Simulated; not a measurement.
# Which magnetic order has the lowest energy in HgCr₂S₄?

HgCr₂S₄, cubic, space group Fd3̄m (No. 227), a = 10.300 Å. Several collinear patterns were run to self-consistency, and a Heisenberg model was made from the exchange couplings of one of them. Level: PBE+U, with U = 3.5 eV on Cr d.

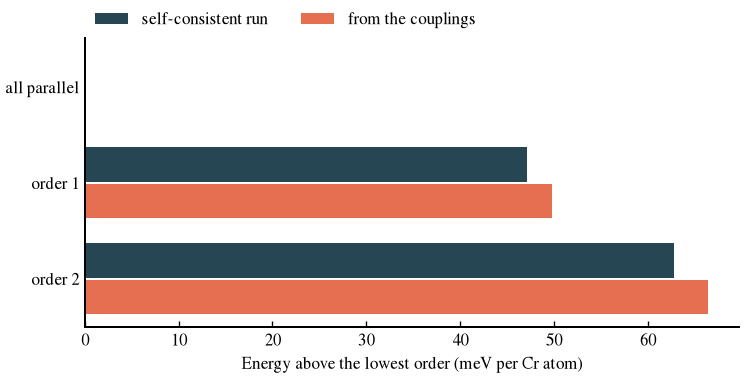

The table tells how many Cr neighbours at a given distance are antiparallel, on average over the atoms, for the strongest couplings that tell these orders apart (J in meV). Turning one neighbour from parallel to antiparallel adds 2J to the energy per atom.

| order | of 6 at 3.64 Å (J = 8.24) | of 12 at 8.14 Å (J = 0.05) | self-consistent (meV) | from couplings (meV) |
| --- | --- | --- | --- | --- |
| all parallel | 0 | 0 | 0.00 | 0.00 |
| order 1 | 3 | 6 | 47.1 | 49.8 |
| order 2 | 4 | 8 | 62.8 | 66.4 |

Of the three collinear orders, the one with all moments parallel is lowest. Order 2 costs the most, 62.8 meV. Other patterns weren't tried. The couplings were taken from small rotations of the moments in the lowest state alone, yet they place the other orders to within 3.65 meV. The real crystal takes a spiral order below about 22 K (arXiv:0707.3776), which collinear runs can't give. The cell is a computed one from the Materials Project, not a measured one.

Run times and hardware (PBE+U, spin-polarised, Cr2HgS4, 14 atoms, k-mesh 6×6×6, cutoff 420 eV), all on 4 threads of Arm Neoverse V1, shared host:

| run | runs | wall time |
| --- | --- | --- |
| SCF | 3 | 29 s to 2.2 min each |
| SCF, exchange couplings and bands, from a saved state | 1 | 22 min |

Each time is that of one step. Some steps read the files of earlier runs, which need not all be listed here.
